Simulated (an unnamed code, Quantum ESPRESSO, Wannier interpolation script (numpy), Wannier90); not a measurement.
# InBi: spin Hall conductivity from Wannier functions, part 2 of 3

How well does InBi turn a charge current into a spin current?

Quantum ESPRESSO and Wannier90; PBE, plane waves, spinors with spin–orbit coupling; Wannier interpolation.

So far. Step 2 (The state with spin–orbit coupling): The run, held to time reversal, converged; its Fermi energy lies at 10.60 eV on this program's zero. Step 6 (Another try): The subspace is picked from the outer window, which must hold at least as many states as functions at every k-point. Its top has to go up.

The database entry behind the starting cell differs from later determinations by our own check (an axis about 1.4 % long against later determinations), so it need not match the best structure at ambient conditions.

## Step 7: Wannier90

Level of this step: PBE plane-wave DFT on spinors with spin-orbit coupling, PseudoDojo norm-conserving fully relativistic potentials; Wannier functions (Wannier90).

The subspace is chosen for smoothness across the zone with the frozen states kept; with no localisation steps the functions are the projections of the trial orbitals on that subspace.

The input, w.win:

```
num_wann = 32
num_bands = 50
exclude_bands = 1-40
dis_win_max = 22.19
dis_froz_max = 12.6
dis_num_iter = 100
dis_conv_tol = 1e-7
dis_mix_ratio = 0.8
num_iter = 0
conv_tol = 1e-6
conv_window = 4
num_print_cycles = 50
guiding_centres = true
spinors = true
spn_formatted = true
write_u_matrices = true
begin projections
f=0.000000,0.000000,0.000000:s;p
f=0.500000,0.500000,0.000000:s;p
f=0.000000,0.500000,0.391800:s;p
f=0.500000,0.000000,0.608200:s;p
end projections
begin unit_cell_cart
ang
 4.95890000 0.00000000 0.00000000
 0.00000000 4.95890000 0.00000000
 0.00000000 0.00000000 4.83960000
end unit_cell_cart
begin atoms_frac
In 0.00000000 0.00000000 0.00000000
In 0.50000000 0.50000000 0.00000000
Bi 0.00000000 0.50000000 0.39180000
Bi 0.50000000 0.00000000 0.60820000
end atoms_frac
mp_grid = 3 3 3
begin kpoints
 0.0000000000 0.0000000000 0.0000000000
 0.0000000000 0.0000000000 0.3333333333
 0.0000000000 0.0000000000 0.6666666667
 ... (the rest of the uniform mesh)
end kpoints
```

Started as:

```console
$ OMP_NUM_THREADS=1 mpirun -n 4 wannier90.x w > wannier90.out
```

Log:

```text
[excerpt: banners, tables of k-points and intermediate centres left out]
                                    SYSTEM
                                    ------
                              Lattice Vectors (Ang)
                    a_1     4.958900   0.000000   0.000000
                    a_2     0.000000   4.958900   0.000000
                    a_3     0.000000   0.000000   4.839600
                   Unit Cell Volume:     119.00910  (Ang^3)
                        Reciprocal-Space Vectors (Ang^-1)
                    b_1     1.267052   0.000000   0.000000
                    b_2     0.000000   1.267052   0.000000
                    b_3     0.000000   0.000000   1.298286
 *----------------------------------------------------------------------------*
 |   Site       Fractional Coordinate          Cartesian Coordinate (Ang)     |
 +----------------------------------------------------------------------------+
 | in   1   0.00000   0.00000   0.00000   |    0.00000   0.00000   0.00000    |
 | in   2   0.50000   0.50000   0.00000   |    2.47945   2.47945   0.00000    |
 | bi   1   0.00000   0.50000   0.39180   |    0.00000   2.47945   1.89616    |
 | bi   2   0.50000   0.00000   0.60820   |    2.47945   0.00000   2.94344    |
 *----------------------------------------------------------------------------*
                                ------------
                                K-POINT GRID
                                ------------
             Grid size =  3 x  3 x  3      Total points =   27
 *---------------------------------- MAIN ------------------------------------*
 |  Number of Wannier Functions               :                32             |
[... cut ...]
 Final State
  WF centre and spread    1  (  0.000000, -0.000000,  0.000000 )     2.10918678
  WF centre and spread    2  ( -0.000000,  0.000000,  0.000000 )     2.10918678
  WF centre and spread    3  ( -0.000000,  0.000000,  0.000000 )     3.21009036
  WF centre and spread    4  ( -0.000000,  0.000000, -0.000000 )     3.21009036
  WF centre and spread    5  (  0.000000, -0.000000,  0.129316 )     3.12833552
  WF centre and spread    6  (  0.000000,  0.000000,  0.129316 )     3.12833552
  WF centre and spread    7  (  0.000000,  0.000000, -0.129316 )     3.12833552
  WF centre and spread    8  (  0.000000, -0.000000, -0.129316 )     3.12833551
  WF centre and spread    9  (  2.479450,  2.479450,  0.000000 )     2.10918716
  WF centre and spread   10  (  2.479450,  2.479450, -0.000000 )     2.10918716
  WF centre and spread   11  (  2.479450,  2.479450,  0.000000 )     3.21009036
  WF centre and spread   12  (  2.479450,  2.479450,  0.000000 )     3.21009036
  WF centre and spread   13  (  2.479450,  2.479450, -0.129316 )     3.12833586
  WF centre and spread   14  (  2.479450,  2.479450, -0.129316 )     3.12833587
  WF centre and spread   15  (  2.479450,  2.479450,  0.129316 )     3.12833586
  WF centre and spread   16  (  2.479450,  2.479450,  0.129316 )     3.12833586
  WF centre and spread   17  ( -0.000000,  2.479450,  1.862542 )     1.58074778
  WF centre and spread   18  (  0.000000,  2.479450,  1.862542 )     1.58074778
  WF centre and spread   19  ( -0.000000,  2.479450,  1.987795 )     2.64870329
  WF centre and spread   20  ( -0.000000,  2.479450,  1.987795 )     2.64870329
  WF centre and spread   21  (  0.000000,  2.479450,  1.969666 )     2.58346216
  WF centre and spread   22  ( -0.000000,  2.479450,  1.969666 )     2.58346216
  WF centre and spread   23  ( -0.000000,  2.479450,  1.969666 )     2.58346220
  WF centre and spread   24  ( -0.000000,  2.479450,  1.969666 )     2.58346220
  WF centre and spread   25  (  2.479450, -0.000000,  2.977058 )     1.58074778
  WF centre and spread   26  (  2.479450, -0.000000,  2.977058 )     1.58074778
  WF centre and spread   27  (  2.479450,  0.000000,  2.851805 )     2.64870329
  WF centre and spread   28  (  2.479450, -0.000000,  2.851805 )     2.64870329
  WF centre and spread   29  (  2.479450, -0.000000,  2.869934 )     2.58346220
  WF centre and spread   30  (  2.479450, -0.000000,  2.869934 )     2.58346220
  WF centre and spread   31  (  2.479450, -0.000000,  2.869934 )     2.58346216
  WF centre and spread   32  (  2.479450,  0.000000,  2.869934 )     2.58346215
  Sum of centres and spreads ( 39.671200, 39.671200, 38.716800 )    83.88929655
         Spreads (Ang^2)       Omega I      =    56.171908194
        ================       Omega D      =     0.062016497
                               Omega OD     =    27.655371921
    Final Spread (Ang^2)       Omega Total  =    83.889296612
 Writing checkpoint file w.chk... done
 *---------------------------------------------------------------------------*
 |                               PLOTTING                                    |
 *---------------------------------------------------------------------------*
 *===========================================================================*
 *===========================================================================*
 All done: wannier90 exiting
```

Hardware: 4 MPI ranks of Intel Xeon at 2.70GHz, shared host.

Read from the output:

* gauge-invariant spread: 56.17 Å²
* diagonal spread: 0.06202 Å²
* off-diagonal spread: 27.66 Å²
* total spread: 83.89 Å²

## Step 8: Check of the interpolation

Before any sum the model is held against the path.

The input, w.win:

```
(the same file with)
geninterp = true
```

Started as:

```console
$ OMP_NUM_THREADS=1 postw90.x w > geninterp.out
```

Log:

```text
[excerpt: banners, tables of k-points and intermediate centres left out]
                                    SYSTEM
                                    ------
                              Lattice Vectors (Ang)
                    a_1     4.958900   0.000000   0.000000
                    a_2     0.000000   4.958900   0.000000
                    a_3     0.000000   0.000000   4.839600
                   Unit Cell Volume:     119.00910  (Ang^3)
                        Reciprocal-Space Vectors (Ang^-1)
                    b_1     1.267052   0.000000   0.000000
                    b_2     0.000000   1.267052   0.000000
                    b_3     0.000000   0.000000   1.298286
 *----------------------------------------------------------------------------*
 |   Site       Fractional Coordinate          Cartesian Coordinate (Ang)     |
 +----------------------------------------------------------------------------+
 | in   1   0.00000   0.00000   0.00000   |    0.00000   0.00000   0.00000    |
 | in   2   0.50000   0.50000   0.00000   |    2.47945   2.47945   0.00000    |
 | bi   1   0.00000   0.50000   0.39180   |    0.00000   2.47945   1.89616    |
 | bi   2   0.50000   0.00000   0.60820   |    2.47945   0.00000   2.94344    |
 *----------------------------------------------------------------------------*
 *-------------------------------- POSTW90 -----------------------------------*
 |  Number of Wannier Functions               :                32             |
 |  Number of electrons per state             :                 1             |
 |  Scissor shift applied to conduction bands :             0.000             |
 |  Number of valence bands                   :       not defined             |
 |  Fermi energy (eV)                         :             0.000             |
[... cut ...]
 *----------------------------------------------------------------------------*
 *----------------------------------------------------------------------------*
 *------------------------Generic Band Interpolation--------------------------*
 |  Compute Properties at given k-points      :                 T             |
 |  Calculate band gradients                  :                 F             |
 |  Write data into a single file             :                 T             |
 *----------------------------------------------------------------------------*
 *---------------------------------- K-MESH ----------------------------------*
 +----------------------------------------------------------------------------+
 |                    Distance to Nearest-Neighbour Shells                    |
 |                    ------------------------------------                    |
 |          Shell             Distance (Ang^-1)          Multiplicity         |
 |          -----             -----------------          ------------         |
 +----------------------------------------------------------------------------+
 | The b-vectors are chosen automatically                                     |
 | The following shells are used:                       1,  2                 |
 +----------------------------------------------------------------------------+
 |                        Shell   # Nearest-Neighbours                        |
 |                        -----   --------------------                        |
 |                          1               4                                 |
 |                          2               2                                 |
 +----------------------------------------------------------------------------+
 | Completeness relation is fully satisfied [Eq. (B1), PRB 56, 12847 (1997)]  |
 +----------------------------------------------------------------------------+
 |                  b_k Vectors (Ang^-1) and Weights (Ang^2)                  |
 |                  ----------------------------------------                  |
 |            No.         b_k(x)      b_k(y)      b_k(z)        w_b           |
 |            ---        --------------------------------     --------        |
 +----------------------------------------------------------------------------+
 |                           b_k Directions (Ang^-1)                          |
 |                           -----------------------                          |
 |            No.           x           y           z                         |
 |            ---        --------------------------------                     |
 +----------------------------------------------------------------------------+
 Reading restart information from file w.chk :
 written on   at 20:02:59 ... done
 *---------------------------------------------------------------------------*
 |                      Generic Band Interpolation routines                  |
 *---------------------------------------------------------------------------*
 |                                All done.                                  |
 *---------------------------------------------------------------------------*
 *===========================================================================*
 *===========================================================================*
 All done: postw90 exiting
```

Wannier model against the run's bands. Electronic bands along the path, in eV, zero at the Fermi level; # counts the bands kept:

```csv
point,#9,#10,#11,#12,#13,#14,#15,#16
Γ,-2.39,-2.39,0.29,0.29,0.61,0.61,1.65,1.65
X,-1.42,-1.42,-1.42,-1.42,1.18,1.18,1.18,1.18
M,-0.11,-0.11,-0.11,-0.11,0.79,0.79,0.79,0.79
Γ,-2.39,-2.39,0.29,0.29,0.61,0.61,1.65,1.65
Z,-1.41,-1.41,-1.26,-1.26,-0.81,-0.81,0.64,0.64
R,-0.78,-0.78,-0.78,-0.78,0.00,0.00,0.00,0.00
```

The same for DFT:

```csv
point,#9,#10,#11,#12,#13,#14,#15,#16
Γ,-2.39,-2.39,0.29,0.29,0.61,0.61,1.65,1.65
X,-1.37,-1.37,-1.37,-1.37,1.29,1.29,1.29,1.29
M,-0.14,-0.14,-0.14,-0.14,0.69,0.69,0.69,0.69
Γ,-2.39,-2.39,0.29,0.29,0.61,0.61,1.65,1.65
Z,-1.39,-1.39,-1.20,-1.20,-0.79,-0.79,0.94,0.94
R,-0.77,-0.77,-0.77,-0.77,0.04,0.04,0.04,0.04
```

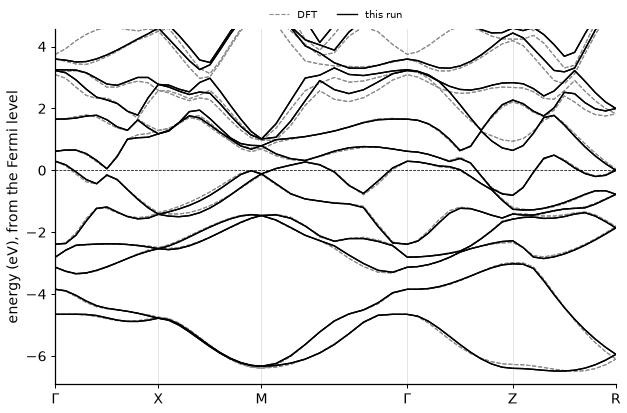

Electronic bands along the path; dashed: DFT.

This step gave:

```
miss along the path near the Fermi energy, r.m.s.  : 0.0594 eV
miss along the path near the Fermi energy, largest : 0.2943 eV
```

(Continued in part 3 of 3.)

[Logs and program files are shortened in this print: banners, set-up blocks, solver, clock and traceback lines can be left out without a mark of their own.]

[Logs are printed without paths, hosts, clocks, repeated set-up lines and the standing remarks that a program may print on its own settings, such as how far it seeks lower states.]

[Hosts, paths, dates, database ids (printed as entryN), source tags and the programs' standing remarks are cut or masked in the printed files.]

[Where a cell is said to come from a database of computed structures, the database is the Materials Project.]

[Lattice constants of own cells that a recipe calls measured were typed without a cited source.]

[This study's Quantum ESPRESSO runs used version 7.5.]
